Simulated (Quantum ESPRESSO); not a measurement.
# BaCoS2: parallel and opposed starts, part 2 of 2

Does BaCoS2 prefer parallel or opposed moments?

Quantum ESPRESSO 7.5; LDA with U = 3.5 eV on Co d (ortho-atomic projectors); plane waves with GBRV 1.5 LDA potentials, no spin-orbit coupling.

So far, absolute magnetization (μB): step 2 (start 1: ferro ++) 5.31.

## (3) Start 2: antiferro +−

pw.in

```
&CONTROL
  calculation = 'scf'
  prefix = 'pwscf'
  outdir = './tmp'
  pseudo_dir = './pseudo'
  disk_io = 'nowf'
/
&SYSTEM
  ibrav = 0
  nat = 8
  ntyp = 4
  ecutwfc = 40
  ecutrho = 280
  nbnd = 51
  occupations = 'smearing'
  smearing = 'fd'
  degauss = 0.00367493
  nspin = 2
  starting_magnetization(1) = 0
  starting_magnetization(2) = 0.1765
  starting_magnetization(3) = -0.1765
  starting_magnetization(4) = 0
/
&ELECTRONS
  conv_thr = 1.6d-08
  electron_maxstep = 150
  mixing_beta = 0.3
/
ATOMIC_SPECIES
Ba    137.3270 ba_lda_v1.uspp.F.UPF
Co1    58.9332 co_lda_v1.2.uspp.F.UPF
Co2    58.9332 co_lda_v1.2.uspp.F.UPF
S      32.0600 s_lda_v1.4.uspp.F.UPF
CELL_PARAMETERS angstrom
   3.2206500000   -3.2463000000    0.0000000000
   3.2206500000    3.2463000000    0.0000000000
   0.0000000000    0.0000000000    8.9406000000
ATOMIC_POSITIONS crystal
Ba      0.7500000000    0.2500000000    0.1981000000
Ba      0.2500000000    0.7500000000    0.8019000000
Co1     0.7500000000    0.2500000000    0.5932000000
Co2     0.2500000000    0.7500000000    0.4068000000
S       0.7500000000    0.2500000000    0.8496000000
S       0.2500000000    0.7500000000    0.1504000000
S       0.7500000000    0.7500000000    0.5000000000
S       0.2500000000    0.2500000000    0.5000000000
K_POINTS automatic
4 4 2 0 0 0
HUBBARD {ortho-atomic}
U Co1-3d 3.5000
U Co2-3d 3.5000
```

Launch:

```sh
> OMP_NUM_THREADS=1 mpirun -n 4 pw.x -nk 4 -in pw.in > pw.out
```

Output:

```text
[banner, memory and clock lines left out]
Program PWSCF v.7.5 starts

     Message from routine setup:
     using ibrav=0 with symmetry is DISCOURAGED, use correct ibrav instead

     bravais-lattice index     =            0
     lattice parameter (alat)  =       8.6415  a.u.
     unit-cell volume          =    1261.6109 (a.u.)^3
     number of atoms/cell      =            8
     number of atomic types    =            4
     number of electrons       =        78.00
     number of Kohn-Sham states=           51
     kinetic-energy cutoff     =      40.0000  Ry
     charge density cutoff     =     280.0000  Ry
     scf convergence threshold =      1.6E-08
     mixing beta               =       0.3000
     number of iterations used =            8  plain     mixing
     Exchange-correlation=  SLA  PZ   NOGX NOGC
                           (   1   1   0   0   0   0   0)
     Hubbard projectors: ortho-atomic
     Hubbard parameters of DFT+U (Dudarev formulation) in eV:
     U(Co1-3d) =  3.5000
     U(Co2-3d) =  3.5000

     Internal variables: lda_plus_u =T, lda_plus_u_kind = 0

     Internal variables: orbital_resolved =F, hub_pot_fix =F, apply_U = F

     celldm(1)=   8.641453  celldm(2)=   0.000000  celldm(3)=   0.000000
     celldm(4)=   0.000000  celldm(5)=   0.000000  celldm(6)=   0.000000

     crystal axes: (cart. coord. in units of alat)
               a(1) = (   0.704297  -0.709906   0.000000 )
               a(2) = (   0.704297   0.709906   0.000000 )
               a(3) = (   0.000000   0.000000   1.955144 )

     reciprocal axes: (cart. coord. in units 2 pi/alat)
               b(1) = (  0.709928 -0.704319  0.000000 )
               b(2) = (  0.709928  0.704319 -0.000000 )
               b(3) = ( -0.000000  0.000000  0.511471 )

     PseudoPot. # 1 for Ba read from file:
     ba_lda_v1.uspp.F.UPF
     Pseudo is Ultrasoft + core correction, Zval = 10.0

     PseudoPot. # 2 for Co read from file:
     co_lda_v1.2.uspp.F.UPF
     Pseudo is Ultrasoft + core correction, Zval = 17.0

     PseudoPot. # 3 for Co read from file:
     co_lda_v1.2.uspp.F.UPF
     Pseudo is Ultrasoft + core correction, Zval = 17.0

     PseudoPot. # 4 for S  read from file:
     s_lda_v1.4.uspp.F.UPF
     Pseudo is Ultrasoft + core correction, Zval =  6.0

     atomic species   valence    mass     pseudopotential
     Ba               10.00   137.32700     Ba( 1.00)
     Co1              17.00    58.93320     Co( 1.00)
     Co2              17.00    58.93320     Co( 1.00)
     S                 6.00    32.06000     S ( 1.00)

     Starting magnetic structure
     atomic species   magnetization
     Ba              0.000
     Co1             0.176
     Co2            -0.176
     S               0.000

      4 Sym. Ops. (no inversion) found ( 2 have fractional translation)

   Cartesian axes

     site n.     atom                  positions (alat units)
         1        Ba     tau(   1) = (   0.7042966  -0.3549529   0.3873140  )
         2        Ba     tau(   2) = (   0.7042966   0.3549529   1.5678300  )
         3        Co1    tau(   3) = (   0.7042966  -0.3549529   1.1597914  )
         4        Co2    tau(   4) = (   0.7042966   0.3549529   0.7953526  )
         5        S      tau(   5) = (   0.7042966  -0.3549529   1.6610903  )
         6        S      tau(   6) = (   0.7042966   0.3549529   0.2940537  )
         7        S      tau(   7) = (   1.0564449   0.0000000   0.9775720  )
         8        S      tau(   8) = (   0.3521483   0.0000000   0.9775720  )

     number of k points=    14  Fermi-Dirac smearing, width (Ry)=  0.0037
                       cart. coord. in units 2pi/alat
        k(    1) = (   0.0000000   0.0000000   0.0000000), wk =   0.0312500
        k(    2) = (   0.0000000   0.0000000  -0.2557356), wk =   0.0312500
        k(    3) = (   0.1774820   0.1760797   0.0000000), wk =   0.1250000
        k(    4) = (   0.1774820   0.1760797  -0.2557356), wk =   0.1250000
        k(    5) = (  -0.3549641  -0.3521594   0.0000000), wk =   0.0625000
        [... 9 further k-points ...]

     Dense  grid:    99833 G-vectors     FFT dimensions: (  48,  48,  90)

     Smooth grid:    43153 G-vectors     FFT dimensions: (  36,  36,  72)

     Check: negative core charge=   -0.000011
     Generating pointlists ...
     new r_m :   0.2811 (alat units)  2.4288 (a.u.) for type    1
     new r_m :   0.2068 (alat units)  1.7869 (a.u.) for type    2
     new r_m :   0.2068 (alat units)  1.7869 (a.u.) for type    3
     new r_m :   0.2068 (alat units)  1.7869 (a.u.) for type    4

     Initial potential from superposition of free atoms

     starting charge      75.9744, renormalised to      78.0000

     negative rho (up, down):  1.016E-01 1.016E-01

     STARTING HUBBARD OCCUPATIONS:

     =================== HUBBARD OCCUPATIONS ===================
     ------------------------ ATOM    3 ------------------------
     Tr[ns(  3)] (up, down, total) =   5.00000  2.00000  7.00000
     Atomic magnetic moment for atom   3 =   3.00000
     [... lines left out ...]
     ------------------------ ATOM    4 ------------------------
     Tr[ns(  4)] (up, down, total) =   2.00000  5.00000  7.00000
     Atomic magnetic moment for atom   4 =  -3.00000
     [... lines left out ...]
     Number of occupied Hubbard levels =   14.0000

     Atomic wfc used for Hubbard projectors are orthogonalized

     Starting wfcs are   68 randomized atomic wfcs

     Self-consistent Calculation

     iteration #  1     ecut=    40.00 Ry     beta= 0.30
     Davidson diagonalization with overlap
     ethr =  1.00E-02,  avg # of iterations =  3.7

     =================== HUBBARD OCCUPATIONS ===================
     ------------------------ ATOM    3 ------------------------
     Tr[ns(  3)] (up, down, total) =   4.73370  1.38123  6.11493
     Atomic magnetic moment for atom   3 =   3.35247
     [... lines left out ...]
     ------------------------ ATOM    4 ------------------------
     Tr[ns(  4)] (up, down, total) =   1.37794  4.73445  6.11239
     Atomic magnetic moment for atom   4 =  -3.35650
     [... lines left out ...]
     Number of occupied Hubbard levels =   12.2273

     negative rho (up, down):  9.750E-02 9.750E-02

     total energy              =    -832.19856762 Ry
     estimated scf accuracy    <       6.05308606 Ry

     total magnetization       =    -0.01 Bohr mag/cell
     absolute magnetization    =     7.21 Bohr mag/cell

     iteration #  2     ecut=    40.00 Ry     beta= 0.30
     Davidson diagonalization with overlap
     ethr =  7.76E-03,  avg # of iterations =  3.2

     negative rho (up, down):  9.659E-02 9.659E-02

     total energy              =    -832.77266572 Ry
     estimated scf accuracy    <      11.91584235 Ry

     total magnetization       =     0.01 Bohr mag/cell
     absolute magnetization    =     1.61 Bohr mag/cell

     [... further iterations left out ...]

     iteration # 27     ecut=    40.00 Ry     beta= 0.30
     Davidson diagonalization with overlap
     ethr =  8.75E-11,  avg # of iterations =  4.2

     negative rho (up, down):  9.094E-02 9.094E-02

     total energy              =    -834.10906488 Ry
     estimated scf accuracy    <       0.00000004 Ry

     total magnetization       =     0.00 Bohr mag/cell
     absolute magnetization    =     5.41 Bohr mag/cell

     iteration # 28     ecut=    40.00 Ry     beta= 0.30
     Davidson diagonalization with overlap
     ethr =  4.95E-11,  avg # of iterations =  2.6

     negative rho (up, down):  9.094E-02 9.094E-02

     Magnetic moment per site  (integrated on atomic sphere of radius R)
     atom   1 (R=0.281)  charge=  7.3853  magn=  0.0024
     atom   2 (R=0.281)  charge=  7.3853  magn= -0.0023
     atom   3 (R=0.207)  charge= 14.9775  magn=  2.3669
     atom   4 (R=0.207)  charge= 14.9776  magn= -2.3664
     atom   5 (R=0.207)  charge=  3.7768  magn=  0.0610
     atom   6 (R=0.207)  charge=  3.7768  magn= -0.0610
     atom   7 (R=0.207)  charge=  3.7839  magn=  0.0001
     atom   8 (R=0.207)  charge=  3.7839  magn=  0.0001

     End of self-consistent calculation

     =================== HUBBARD OCCUPATIONS ===================
     ------------------------ ATOM    3 ------------------------
     Tr[ns(  3)] (up, down, total) =   4.92188  2.49122  7.41310
     Atomic magnetic moment for atom   3 =   2.43067
     [... lines left out ...]
     ------------------------ ATOM    4 ------------------------
     Tr[ns(  4)] (up, down, total) =   2.49160  4.92181  7.41341
     Atomic magnetic moment for atom   4 =  -2.43021
     [... lines left out ...]
     Number of occupied Hubbard levels =   14.8265

     [... lines left out ...]
     the Fermi energy is     8.7417 ev

!    total energy              =    -834.10906500 Ry
     estimated scf accuracy    <       0.00000002 Ry
     smearing contrib. (-TS)   =      -0.00152887 Ry
     internal energy E=F+TS    =    -834.10753612 Ry

     The total energy is F=E-TS. E is the sum of the following terms:
     one-electron contribution =    -691.00246016 Ry
     hartree contribution      =     376.07133784 Ry
     xc contribution           =    -153.74182956 Ry
     ewald contribution        =    -365.59050443 Ry
     Hubbard energy            =       0.15592019 Ry

     total magnetization       =     0.00 Bohr mag/cell
     absolute magnetization    =     5.41 Bohr mag/cell

     convergence has been achieved in  28 iterations
```

Elapsed: 1.7 min, on 4 MPI ranks of Intel Xeon Platinum 8488C (Sapphire Rapids), shared host; peak memory 1.2 GiB.

Spin moment in the atom's sphere by atom:

```csv
atom,spin moment in the atom's sphere (μB)
Ba1,0.00
Ba2,0.00
Co3,2.37
Co4,-2.37
S5,0.06
S6,-0.06
S7,0.00
S8,0.00
```

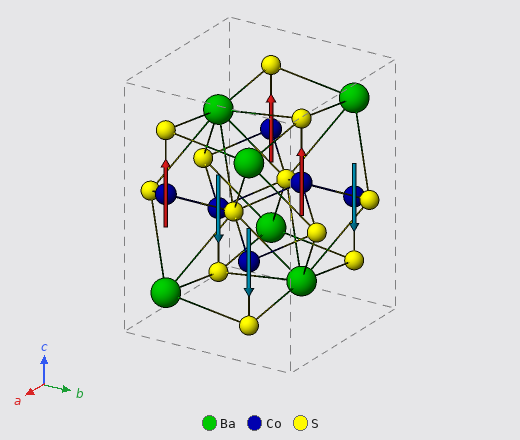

Spin moment in the atom's sphere as arrows, the longest 2.37 μB. Up and down stand for the sign. Arrows give size and sign along the axis of quantisation, drawn up and down the page. The two directions have two colours. Some periodic images of atoms are drawn too.

Read from the output:

* smearing term TS: 0.02080 eV
* magnetization: 0 μB
* absolute magnetization: 5.407 μB
* final state: antiferromagnetic

## (4) The states side by side

An order is kept where moments of 0.15 μB or more survive with the typed signs; meshes match where a doubled cell samples the same k points as the first cell.

Orders:

```
       start        final state  typed order kept  energy over the lowest (meV a seeded atom)  largest site moment (μB)  net moment (μB a cell of the first run)  mesh matched  CPU time (s)
    ferro ++      ferromagnetic               yes                                       43.74                     2.218                                    5.251           yes         604.7
antiferro +-  antiferromagnetic               yes                                           0                     2.367                                  8.55e-4           yes         410.1
```

## (5) Fillings of the first corrected shells

```
       start  type  spin             occupation numbers
    ferro ++    Co    up  0.965 0.974 0.982 0.985 0.988
    ferro ++    Co  down  0.101 0.228 0.487 0.837 0.970
    ferro ++    Co    up  0.965 0.974 0.982 0.985 0.988
    ferro ++    Co  down  0.101 0.228 0.487 0.837 0.970
antiferro +-   Co1    up  0.977 0.980 0.988 0.988 0.990
antiferro +-   Co1  down  0.134 0.163 0.275 0.943 0.976
antiferro +-   Co2    up  0.133 0.165 0.275 0.943 0.976
antiferro +-   Co2  down  0.977 0.980 0.988 0.988 0.990
```

## (6) What came out

| Property | Result |
| --- | --- |
| moments, largest by run | 2.22, 2.37 μB |
| spread of the energies of the runs with moments | 43.7 meV a seeded atom |

What this shows: Under a U these runs seem to end in unlike orbital states: the fillings of their corrected shells differ, or their energies lie too far apart for exchange alone. The differences are then no exchange energies, and the ranking says little of the magnetic order. Seeding all runs from one set of occupation matrices is the usual remedy.

[Logs and program files are shortened in this print: banners, set-up blocks, solver, clock and traceback lines can be left out without a mark of their own.]

[Logs are printed without paths, hosts, clocks, repeated set-up lines and the standing remarks that a program may print on its own settings, such as how far it seeks lower states.]

[Hosts, paths, dates, database ids (printed as entryN), source tags and the programs' standing remarks are cut or masked in the printed files.]

[Where a cell is said to come from a database of computed structures, the database is the Materials Project.]
